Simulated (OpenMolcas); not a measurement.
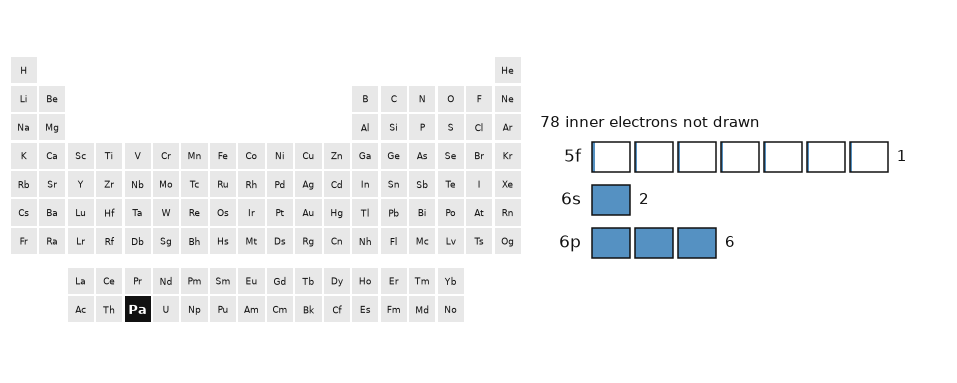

Figure 1. Left, the place of protactinium in the periodic table; right, the outer shells of the leading configuration of the lowest level: a box for each of the 2l + 1 orbitals, shaded by the share of the shell that is filled, with the electron count at the right.

Multiconfigurational calculation, with input and output: Pa⁴⁺

- system: Pa⁴⁺, among 8 point charges of −2 e at 2.85 Å, square antiprism (D4d), axial distortion 1.15, whose field is part of the energies.
- method: state-averaged CASSCF, active space 1 electron in the shell 5f, basis ANO-RCC-VTZP, DKH2 scalar Hamiltonian, spin-orbit coupling by RASSI with atomic mean-field integrals (OpenMolcas)

The input:
```
&GATEWAY
Coord
1

Pa 0.0 0.0 0.0
Basis=ANO-RCC-VTZP
Group=NoSym
NoMove
AngMom=0.0 0.0 0.0
AMFI
XField
8 Angstrom 0
2.403450 0.995542 1.163969 -2.000000
-0.995542 2.403450 1.163969 -2.000000
-2.403450 -0.995542 1.163969 -2.000000
0.995542 -2.403450 1.163969 -2.000000
2.403450 -0.995542 -1.163969 -2.000000
0.995542 2.403450 -1.163969 -2.000000
-2.403450 0.995542 -1.163969 -2.000000
-0.995542 -2.403450 -1.163969 -2.000000
&SEWARD
&RASSCF
FileOrb=start.orb
Symmetry=1
Spin=2
nActEl=1 0 0
Inactive=43
Ras2=7
CIRoot=7 7 1
SDav=7
CIMx=300
Iter=120 100
PrWF=0.3
OrbListing=Nothing
MaxOrb=0
>>> COPY $Project.JobIph JOB001
&RASSI
NrOfJobIphs=1 7
1 2 3 4 5 6 7
IphNames
JOB001
EJob
SpinOrbit
DIPRint=1.0
SOCoupling=1000.0
Subsets=2
Property=9
'ANGMOM' 1 'ANGMOM' 2 'ANGMOM' 3 'MLTPL  1' 1 'MLTPL  1' 2 'MLTPL  1' 3
'AMFI' 1 'AMFI' 2 'AMFI' 3
SOProperty=3
'ANGMOM' 1 'ANGMOM' 2 'ANGMOM' 3
```

The file start.orb holds starting orbitals from an earlier step. A driver script formed the levels outside the program, from RASSI's spin-orbit matrix and the active-space energies, averaged over the components of each term or state.

Run as:
```bash
OMP_NUM_THREADS=1 MOLCAS_MEM=2252 MOLCAS_PROJECT=a pymolcas a.inp > a.log  # once for each step of the input, in one work folder
```

The program's output (extracts):
```
--- SEWARD ---
Basis set label: PA.ANO-RCC...9S8P6D4F2G1H.

      Electronic valence basis set:
      ------------------
      Associated Effective Charge  91.000000 au
      Associated Actual Charge     91.000000 au
      Nuclear Model: Point charge

      Shell  nPrim  nBasis  Cartesian Spherical Contaminant
         s      27       9        X
         p      24       8        X
         d      18       6                 X
         f      14       4                 X
         g       6       2                 X
         h       3       1                 X
                  Relativistic Douglas-Kroll-Hess integrals:
                    - DKH order of Hamiltonian: 2
                    - DKH order of Properties : 0
                  Atomic mean-field integrals
--- RASSCF ---
Wave function specifications:
      -----------------------------

      Number of closed shell electrons          86
      Number of electrons in active shells       1
      Max number of holes in RAS1 space          0
      Max nr of electrons in RAS3 space          0
      Number of inactive orbitals               43
      Number of active orbitals                  7
      Number of secondary orbitals              70
      Spin quantum number                      0.5
      State symmetry                             1
Orbital specifications:
      -----------------------

      Symmetry species                           1
                                                 a
      Frozen orbitals                            0
      Inactive orbitals                         43
      Active orbitals                            7
      RAS1 orbitals                              0
      RAS2 orbitals                              7
      RAS3 orbitals                              0
      Secondary orbitals                        70
      Deleted orbitals                           0
      Number of basis functions                120
      Number of CSFs                             7
      Number of root(s) required                 7
      Iter CI   SX   CI       RASSCF       Energy    max ROT     max BLB   max BLB  Level Ln srch  Step   QN
          iter iter root      energy       change     param      element    value   shift minimum  type update
 Nr of preliminary CI iterations:   1
      Total energies have been shifted. Add               -27000.00 au
        1   1   13    0  -187.21851710    0.00E+00   1.32E-01*  42  55 1  2.33E-01*  0.44   0.00    SX    NO
        2   1   13    0  -187.31194467   -9.34E-02*  1.32E-02   37  70 1  5.47E-02*  0.54   0.00    SX    NO
        3   1   12    0  -187.31848313   -6.54E-03*  5.66E-03   42  55 1  2.18E-02*  0.53   0.00    SX    NO
        4   1   11    0  -187.31914260   -6.59E-04*  2.39E-03   42  55 1  5.81E-03*  0.53   0.00    SX    NO
        5   1   10    0  -187.31921982   -7.72E-05*  1.58E-03   42  55 1  2.60E-03*  0.53   1.17    QN   YES
        6   1    9    0  -187.31923263   -1.28E-05* -8.12E-04   43  47 1 -5.07E-04*  0.53   1.11    QN   YES
        7   1    8    0  -187.31923322   -5.96E-07* -4.16E-04   43  47 1 -1.51E-04*  0.53   1.51    LS   YES
        8   1    8    0  -187.31923330   -7.77E-08* -3.39E-04   41  54 1 -2.22E-04*  0.53   1.00    QN   YES
        9   1    8    0  -187.31923339   -8.75E-08* -1.93E-04   42  55 1 -6.35E-05   0.53   1.57    LS   YES
       10   1    7    0  -187.31923340   -1.32E-08*  1.36E-04   43  47 1  3.82E-05   0.53   0.99    QN   YES
       11   1    6    0  -187.31923341   -8.04E-09   1.71E-04   43  47 1  2.39E-05   0.53   2.39    QN   YES
      Convergence after 11 iterations
       12   1    6    0  -187.31923341   -3.65E-09   1.71E-04   43  47 1  2.87E-06   0.53   2.39    QN   YES
      Natural orbitals and occupation numbers for root  1
      sym 1:   0.000000   0.000000   0.000000   1.000000   0.000000   0.000000  -0.000000
      Natural orbitals and occupation numbers for root  2
      sym 1:   0.000000   0.000000   1.000000  -0.000000  -0.000000  -0.000000   0.000000
      Natural orbitals and occupation numbers for root  3
      sym 1:  -0.000000  -0.000000   0.000000   0.000000   1.000000   0.000000   0.000000
::    RASSCF root number  1 Total energy: -27187.32981060
::    RASSCF root number  2 Total energy: -27187.32722196
::    RASSCF root number  3 Total energy: -27187.32722196
::    RASSCF root number  4 Total energy: -27187.31815162
::    RASSCF root number  5 Total energy: -27187.31815162
::    RASSCF root number  6 Total energy: -27187.30703807
::    RASSCF root number  7 Total energy: -27187.30703807
--- RASSI ---
SPIN-FREE ENERGIES:
  (Shifted by EMIN (a.u.) =     -27187.3298106009)

 SF State       Relative EMIN(au)   Rel lowest level(eV)    D:o, cm**(-1)      L_eff

     1             0.0000000000        0.0000000000              0.0000         3.0
     2             0.0025886441        0.0704405954            568.1417         3.0
     3             0.0025886441        0.0704405954            568.1417         3.0
     4             0.0116589783        0.3172569617           2558.8500         3.0
     5             0.0116589821        0.3172570657           2558.8508         3.0
     6             0.0227725310        0.6196721377           4997.9929         3.0
     7             0.0227725310        0.6196721377           4997.9929         3.0
     Dipole printing threshold changed to   1.00000000E+00

++ Dipole transition strengths (spin-free states):
   -----------------------------------------------
     for osc. strength at least  1.00000000E+00

  ( Max oscillator strength is only    1.2477726954689603E-006 )
--
Eigenvalues of complex Hamiltonian:
   -----------------------------------
  (Shifted by EMIN (a.u.) =     -27187.3298106009)

 SO State       Relative EMIN(au)   Rel lowest level(eV)    D:o, cm**(-1)     J-value

     1            -0.0151979427        0.0000000000              0.0000         2.5
     2            -0.0151979427        0.0000000000              0.0000         2.5
     3            -0.0081082100        0.1929214571           1556.0165         2.1
     4            -0.0081082100        0.1929214571           1556.0165         2.1
     5             0.0036353853        0.5124809640           4133.4377         1.2
     6             0.0036353853        0.5124809640           4133.4377         1.2
     7             0.0135901816        0.7833647707           6318.2630         3.5
     8             0.0135901816        0.7833647707           6318.2630         3.5
     9             0.0182314279        0.9096595158           7336.8988         3.2
    10             0.0182314279        0.9096595158           7336.8988         3.2
    11             0.0264351368        1.1328938066           9137.4048         2.6
    12             0.0264351368        1.1328938066           9137.4048         2.6
    13             0.0354543319        1.3783186088          11116.8893         1.4
    14             0.0354543319        1.3783186088          11116.8893         1.4
Weights of the five most important spin-orbit-free states for each spin-orbit state.

 SO State  Total energy (au)           Spin-free states, spin, and weights
 -------------------------------------------------------------------------------------------------------
    1        -0.015198       1 0.5  0.4721    3 0.5  0.2640    2 0.5  0.2640    7 0.5  0.0000    6 0.5  0.0000
    2        -0.015198       1 0.5  0.4721    3 0.5  0.2640    2 0.5  0.2640    7 0.5  0.0000    6 0.5  0.0000
    3        -0.008108       4 0.5  0.2827    5 0.5  0.2827    2 0.5  0.2173    3 0.5  0.2173    6 0.5  0.0000
    4        -0.008108       4 0.5  0.2827    5 0.5  0.2827    2 0.5  0.2173    3 0.5  0.2173    6 0.5  0.0000
    5         0.003635       7 0.5  0.3584    6 0.5  0.3584    5 0.5  0.1416    4 0.5  0.1416    3 0.5  0.0000
    6         0.003635       7 0.5  0.3584    6 0.5  0.3584    5 0.5  0.1416    4 0.5  0.1416    3 0.5  0.0000
    7         0.013590       1 0.5  0.5279    3 0.5  0.2360    2 0.5  0.2360    7 0.5  0.0000    6 0.5  0.0000
    8         0.013590       1 0.5  0.5279    3 0.5  0.2360    2 0.5  0.2360    7 0.5  0.0000    6 0.5  0.0000
    9         0.018231       2 0.5  0.2827    3 0.5  0.2827    4 0.5  0.2173    5 0.5  0.2173    7 0.5  0.0000
   10         0.018231       2 0.5  0.2827    3 0.5  0.2827    4 0.5  0.2173    5 0.5  0.2173    7 0.5  0.0000
   11         0.026435       5 0.5  0.3584    4 0.5  0.3584    6 0.5  0.1416    7 0.5  0.1416    3 0.5  0.0000
   12         0.026435       5 0.5  0.3584    4 0.5  0.3584    6 0.5  0.1416    7 0.5  0.1416    3 0.5  0.0000
```

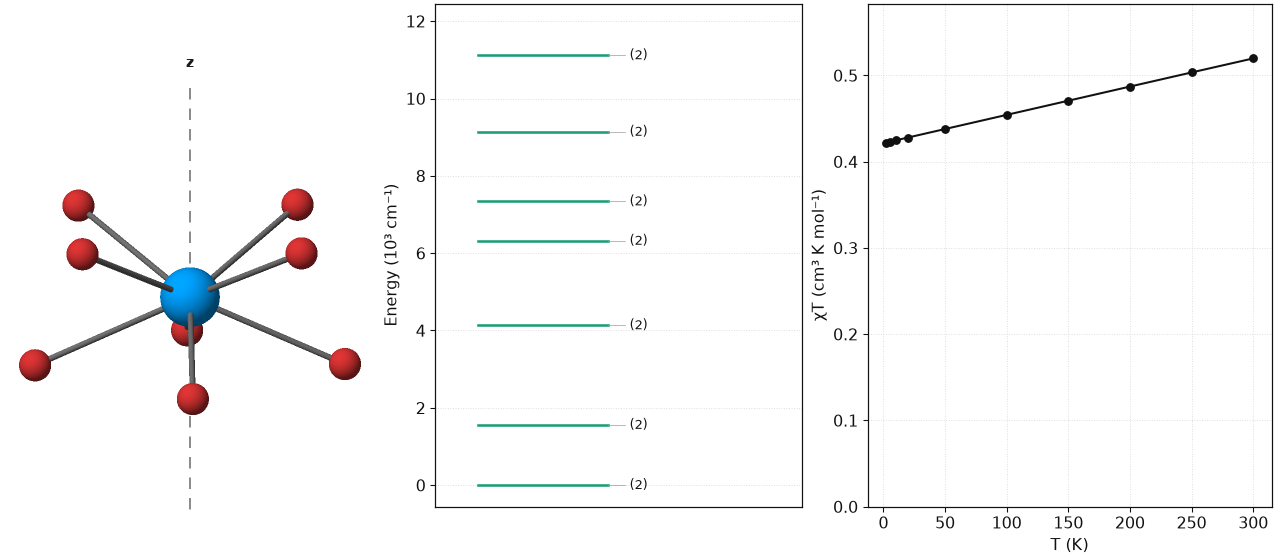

Figure 2. Pa⁴⁺ (5f) among 8 point charges of −2 e at 2.85 Å, arranged as: square antiprism (D4d), axial distortion 1.15, with its levels and susceptibility. Labels give the representation in O, Td, D4 or D3 as the site allows (double group for half-integer spin) where it could be assigned and, in brackets, the degeneracy; spin-free states, where drawn, share the zero of the spin-orbit levels. Powder susceptibility by Van Vleck's formula. The ground level is a Kramers doublet, 100 % from states of spin multiplicity 2, effective J = 2.50, with |mJ| = 1/2 the largest share (100 %). Its principal g values are 0.94, 2.51 and 2.51, easy-plane. The next level lies at 1,560 cm⁻¹. The lowest J multiplet spreads over 4,130 cm⁻¹. χT is 0.422 cm³ K mol⁻¹ at 2 K and 0.520 at 300 K, an effective moment of 2.04 μB.

Results in brief:

| quantity | value |
| --- | --- |
| outcome | converged |
| energy of the lowest spin-free term | −27187.32981 hartree |
| energy of the lowest spin-orbit level | −27187.34501 hartree |
| largest spread among components of a term | 0.0 cm⁻¹ |
| hardware | 1 CPU thread, shared host |
| wall time | 11 s |

Remarks:

Limits: point charges have no covalency.
